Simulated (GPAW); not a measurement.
## Dielectric function and optical constants of BaTe

Aim: the dielectric function of BaTe, and the optical constants that follow from it. The cell comes from an older database entry, whose edges can differ from later determinations, mostly by under a per cent.

Calculated with GPAW 26.7.0; DFT, PBE, plane-wave PAW (GPAW data sets), scalar-relativistic, RPA, optical limit.

The database entry behind the starting cell differs from later determinations by our own check (about 2.5 % short), so it need not match the best structure at ambient conditions.

### 1. The structure

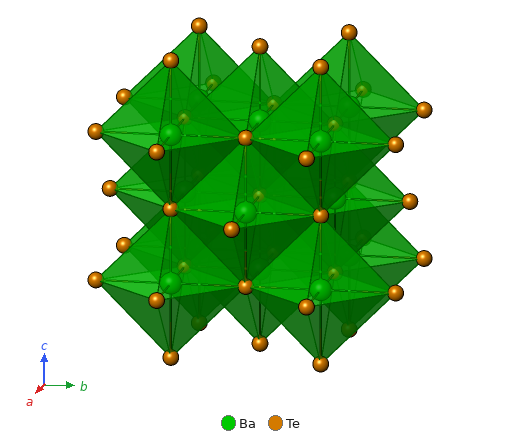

Start, viewed slightly off an axis; barium green, tellurium orange. This picture shows the conventional cell, with its axes. Some periodic images of atoms are drawn too.

As a file:

```xyz
2
Lattice="0.0000 3.4100 3.4100 3.4100 0.0000 3.4100 3.4100 3.4100 0.0000" Properties=species:S:1:pos:R:3 pbc="T T T"
Ba    0.0000    0.0000    0.0000
Te    3.4100    3.4100    3.4100
```

### 2. Dielectric function, RPA

Transitions between filled and empty bands, summed over the zone, give the optical response, so mesh, band count and broadening shape it.

The induced potential is part of this response.

File df.py:

```python
from gpaw.response.df import DielectricFunction

df = DielectricFunction('full.gpw', frequencies={'type': 'nonlinear', 'domega0': 0.03, 'omega2': 8},
                        ecut=50,
                        eta=0.15,
                        nbands=45,
                        txt='df.txt')
for direction in ['x']:
    df.get_dielectric_function(xc='RPA', direction=direction, filename=f'df_{direction}.csv')
```

Command:

```bash
OMP_NUM_THREADS=1 python df.py
```

Numbers of over 12 decimals in the logs are rounded to 6 here.

The log of the run:

```text
Using integrator: PointIntegrator
NonLinearFrequencyDescriptor(from 0.000 to 57.539 eV, 483 points)
Nonperiodic BCs:  [False False False]
Using integrator: PointIntegrator
NonLinearFrequencyDescriptor(from 0.000 to 57.539 eV, 483 points)
Nonperiodic BCs:  [False False False]

Calculating chi0 body with:
    Ground state adapter containing:
    Number of spins: 1
    Number of kpoints: 729
    Number of irreducible kpoints: 35
    Number of completely occupied states: 8
    Number of partially occupied states: 8

    Linear response parametrization:
    q_c: [0.0, 0.0, 0.0]
    Number of frequency points: 483
    Planewave cutoff: 50.0
    Number of bands: 45
    Number of planewaves: 59
    Broadening (eta): 0.15

Integrating chi0 body.

Symmetries of q_c:
    Direct symmetries (Uq -> q): 48
    Indirect symmetries (TUq -> q): 0
In total 48 allowed symmetries.

35 groups of equivalent kpoints. 95.198903% reduction.

Integral kind: spectral function

Calculating chi0 optical extensions with:
    Ground state adapter containing:
    Number of spins: 1
    Number of kpoints: 729
    Number of irreducible kpoints: 35
    Number of completely occupied states: 8
    Number of partially occupied states: 8

    Linear response parametrization:
    Number of frequency points: 483
    Planewave cutoff: 50.0
    Number of bands: 45
    Number of planewaves: 59
    Broadening (eta): 0.15
Integrating chi0 head and wings.

Symmetries of q_c:
    Direct symmetries (Uq -> q): 48
    Indirect symmetries (TUq -> q): 0
In total 48 allowed symmetries.

35 groups of equivalent kpoints. 95.198903% reduction.

Integral kind: spectral function wings
```

The job ended after 10 s (1 thread of Arm Neoverse V1, shared host; peak memory 0.31 GiB).

Read-outs, printed or worked out from the files:

| Property | Result |
| --- | --- |
| electronic dielectric constant ε∞, mean over x, y and z (by symmetry where fewer were run) | 5.954 |
| main peak of Im epsilon, first axis | 5.047 eV |

The Im ε, E ∥ x has structure finer than the step of the table below, so its rows give means over 1 eV, whole bins alone (the curve runs from 0 to 14.0 eV). Peaks (eV: height): 4.6: 6.81, 5.0: 7.28, 6.1: 7.23.

Values under the direct gap are tails of Lorentzian lines. The Im ε, E ∥ x by photon energy; means over each step:

```tsv
photon energy (eV)	Im ε, E ∥ x
1	0.165
2	1.71
3	3.27
4	4.99
5	6.59
6	6.58
7	4.93
8	2.14
9	1.33
10	1.34
11	0.794
12	0.654
13	0.858
```

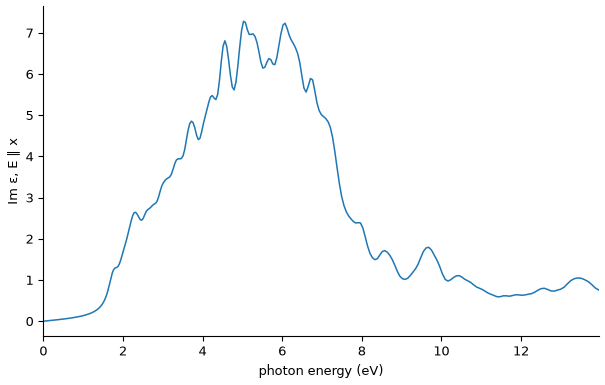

Im ε, E ∥ x, plotted against photon energy.

The Re ε, E ∥ x by photon energy:

```tsv
photon energy (eV)	Re ε, E ∥ x
0	5.95
1	6.33
2	7.45
3	6.80
4	6.09
5	4.26
6	1.71
7	-1.38
8	-1.51
9	-0.496
10	-0.490
11	-0.00342
12	0.536
13	0.816
```

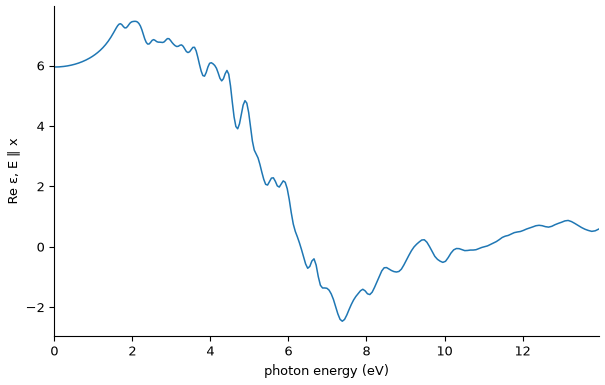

Re ε, E ∥ x against photon energy.

The reflectivity at normal incidence, E ∥ x has structure finer than the step of the table below, so its rows give means over 1 eV, whole bins alone (the curve runs from 0 to 14.0 eV). Peaks (eV: height): 7.4: 46.9, 10.0: 28.9.

The reflectivity at normal incidence, E ∥ x by photon energy; means over each step:

```tsv
photon energy (eV)	reflectivity at normal incidence, E ∥ x (%)
1	18.8
2	21.9
3	22.8
4	25.3
5	29.0
6	32.3
7	39.9
8	40.4
9	25.9
10	22.4
11	16.6
12	5.43
13	4.80
```

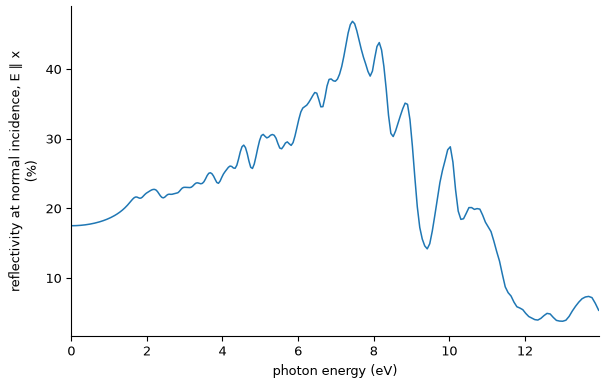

Reflectivity at normal incidence, E ∥ x, plotted against photon energy.

The loss function −Im 1/ε at q → 0, E ∥ x has structure finer than the step of the table below, so its rows give means over 1 eV, whole bins alone (the curve runs from 0 to 14.0 eV). Peaks (eV: height): 9.2: 0.944, 11.3: 1.49.

Values under the direct gap are tails of Lorentzian lines. Table of loss function −Im 1/ε at q → 0, E ∥ x by energy loss; means over each step:

```tsv
energy loss (eV)	loss function −Im 1/ε at q → 0, E ∥ x
1	0.00386
2	0.0307
3	0.0582
4	0.0822
5	0.115
6	0.144
7	0.181
8	0.343
9	0.685
10	0.750
11	1.25
12	0.928
13	0.655
```

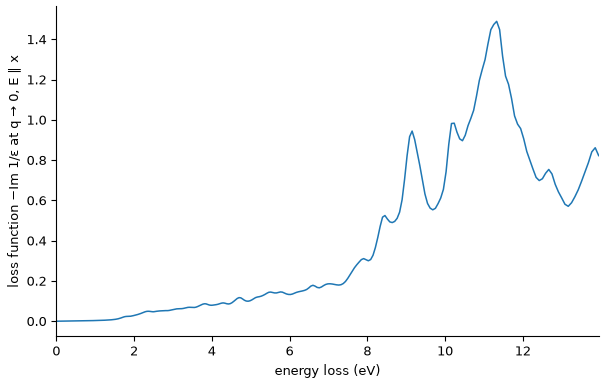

Loss function −Im 1/ε at q → 0, E ∥ x against energy loss.

Refractive index n and extinction k against photon energy:

```tsv
photon energy (eV)	n	k
0	2.44	0
1	2.52	0.0268
2	2.75	0.304
3	2.68	0.621
4	2.62	0.895
5	2.51	1.42
6	2.12	1.67
7	1.38	1.81
8	0.793	1.46
9	0.578	0.910
10	0.641	0.949
11	0.624	0.626
12	0.826	0.383
13	0.986	0.395
```

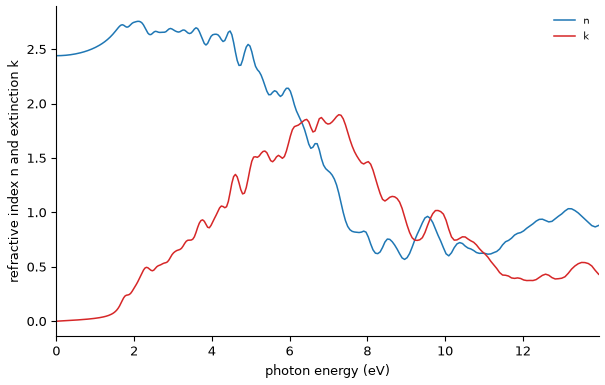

Refractive index n and extinction k, plotted against photon energy.

From ε follow the optical constants at some laser and lamp lines:

```tsv
wavelength (nm)	n	k	R (%)	1/α
1550	2.49	0.019	18.2	6.5 µm
800	2.68	0.100	20.9	634 nm
633	2.74	0.279	22.1	180 nm
532	2.66	0.494	22.0	86 nm
405	2.67	0.641	23.0	50 nm
248	2.51	1.424	30.0	14 nm
193	1.72	1.853	36.5	8.3 nm
```

Below the direct gap, k and the depth come from the tails of the Lorentzian lines, not from transitions.

Rows near the edge hang on the gap, which this functional as a rule makes too small, and phonon-assisted absorption is left out.

### 3. What came out

| Quantity | Value |
| --- | --- |
| electronic dielectric constant ε∞, mean over x, y and z (by symmetry where fewer were run) (RPA) | 5.95 |
| main peak of Im epsilon, first axis | 5.05 eV |

What this shows: At this level (PBE, RPA) BaTe has ε∞ = 5.95 and n = 2.49 at 1550 nm, and Im ε peaks at 5.0 eV. Local fields change the static value along x from 7.01 to 5.95 (-15 %). Distinct maxima of Im ε, read by a parabola through the highest points, lie at 4.56 eV (6.8), 5.05 eV (7.3), 6.06 eV (7.2) and 6.73 eV (5.9). Excitons and phonon-assisted transitions are missing; PBE gaps are as a rule too small, which pulls the onset down and ε∞ up. Spin-orbit coupling is left out although heavy atoms are present. The sum runs over mesh points, so small or evenly spaced maxima can still be ripples of the mesh.

[Machine, clock and banner lines and Python warnings are left out of the logs.]

[Logs are printed without paths, hosts, clocks, repeated set-up lines and the standing remarks that a program may print on its own settings, such as how far it seeks lower states.]

[Hosts, paths, dates, database ids (printed as entryN), source tags and the programs' standing remarks are cut or masked in the printed files.]
